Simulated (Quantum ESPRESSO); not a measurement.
# Easy axis of CrB2 with Quantum ESPRESSO

Aim: the energy of CrB2 with its moments along several crystal axes.

Calculated with Quantum ESPRESSO 7.5; PBE; plane waves with PseudoDojo 0.4.1 SR PBE standard potentials, then spin–orbit coupling on the fully relativistic files of the same set.

## Step 1: The starting structure

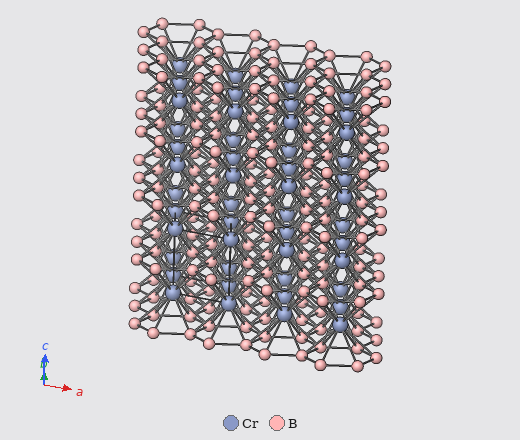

Start, viewed slightly off an axis; chromium light blue, boron pink. 3×2×3 cells are drawn. Some periodic images of atoms are drawn too.

The cell comes from the Crystallography Open Database.

## Step 2: Collinear run on scalar-relativistic files

Contents of pw.in:

```
&CONTROL
  calculation = 'scf'
  prefix = 'pwscf'
  outdir = './tmp'
  pseudo_dir = './pseudo'
  disk_io = 'low'
/
&SYSTEM
  ibrav = 0
  celldm(1) = 8
  nat = 3
  ntyp = 2
  ecutwfc = 70
  nbnd = 18
  occupations = 'smearing'
  smearing = 'fd'
  degauss = 0.00367493
  nspin = 2
  starting_magnetization(1) = 0.1786
  starting_magnetization(2) = 0
/
&ELECTRONS
  conv_thr = 6d-11
  electron_maxstep = 150
  mixing_beta = 0.3
/
ATOMIC_SPECIES
Cr     51.9961 Cr.upf
B      10.8100 B.upf
CELL_PARAMETERS alat
   0.7015608237673    0.0000000000000    0.0000000000000
  -0.3507804118837    0.6075694956730    0.0000000000000
   0.0000000000000    0.0000000000000    0.7251824003251
ATOMIC_POSITIONS crystal
Cr      0.0000000000    0.0000000000    0.0000000000
B       0.3333333333    0.6666666667    0.5000000000
B       0.6666666667    0.3333333333    0.5000000000
K_POINTS automatic
10 10 10 0 0 0
```

Launch:

```console
$ OMP_NUM_THREADS=1 mpirun -n 2 pw.x -nk 2 -in pw.in > pw.out
```

Each pass runs in a folder of its own that holds a copy of a collinear save from that input. The collinear spin density is turned to the axis, and its potential is diagonalised once with spin–orbit coupling on fully relativistic PseudoDojo files; the sums over occupied states, with the smearing term, are then compared.

Contents of pass.in:

```
&CONTROL
  calculation = 'nscf'
  prefix = 'pwscf'
  outdir = './tmp'
  pseudo_dir = './pseudo_fr'
  disk_io = 'low'
/
&SYSTEM
  ibrav = 0
  celldm(1) = 8
  nat = 3
  ntyp = 2
  ecutwfc = 70
  nbnd = 34
  occupations = 'smearing'
  smearing = 'fd'
  degauss = 0.00367493
  noncolin = .true.
  lspinorb = .true.
  lforcet = .true.
  starting_magnetization(1) = 0.1786
  angle1(1) = 0
  angle2(1) = 0
  starting_magnetization(2) = 0
  angle1(2) = 0
  angle2(2) = 0
/
&ELECTRONS
  conv_thr = 6d-11
  electron_maxstep = 150
  mixing_beta = 0.3
  startingpot = 'file'
  startingwfc = 'random'
  diago_thr_init = 1d-09
  diago_full_acc = .true.
/
ATOMIC_SPECIES
Cr     51.9961 Cr.upf
B      10.8100 B.upf
CELL_PARAMETERS alat
   0.7015608237673    0.0000000000000    0.0000000000000
  -0.3507804118837    0.6075694956730    0.0000000000000
   0.0000000000000    0.0000000000000    0.7251824003251
ATOMIC_POSITIONS crystal
Cr      0.0000000000    0.0000000000    0.0000000000
B       0.3333333333    0.6666666667    0.5000000000
B       0.6666666667    0.3333333333    0.5000000000
K_POINTS automatic
13 13 13 0 0 0
```

The next run changes these lines of the input before it:

```diff
@@ -21,6 +21,6 @@
   starting_magnetization(1) = 0.1786
-  angle1(1) = 0
+  angle1(1) = 90
   angle2(1) = 0
   starting_magnetization(2) = 0
-  angle1(2) = 0
+  angle1(2) = 90
   angle2(2) = 0
```

Before running: what should come out for the energy along [100] less [001]?

On 13×13×13, leaving out the smearing term would shift a difference by 0.068 meV, against 0.15 meV for the largest. Differences this small usually change with the mesh, so the easy axis is taken as not resolved. One mesh cannot show that the size is converged, and with itinerant moments even the sign can change with the mesh.

- state: ferromagnetic
- largest spin moment: 1.45 μB
- easy axis of those tried, on this mesh: not resolved
- energy along [100] less [001] (force theorem): 0.150 meV a primitive cell, 1.0 MJ/m³

Shape anisotropy is not included. The moments were started parallel in the primitive cell; if the crystal orders otherwise, its anisotropy is another. The cutoff lies under the 94 Ry that these files are usually run at.

Measured cost of the runs behind these results (Quantum ESPRESSO's pw.x, CrB2, 3 atoms, cutoff 952.4 eV), all on 2 MPI ranks of Arm Neoverse V1, shared host:

| run | level | k-mesh | runs | wall time |
| --- | --- | --- | --- | --- |
| SCF | PBE, spin-polarised | 10×10×10 | 1 | 51 s |
| states at fixed density | PBE, spin-orbit | 13×13×13 | 2 | 2.3 to 5.2 min each |

Each time is that of one step. Some steps read the files of earlier runs, which need not all be listed here.

[Logs and program files are shortened in this print: banners, set-up blocks, solver, clock and traceback lines can be left out without a mark of their own.]

[Logs are printed without paths, hosts, clocks, repeated set-up lines and the standing remarks that a program may print on its own settings, such as how far it seeks lower states.]

[Hosts, paths, dates, database ids (printed as entryN), source tags and the programs' standing remarks are cut or masked in the printed files.]

[Where a cell is said to come from a database of computed structures, the database is the Materials Project.]
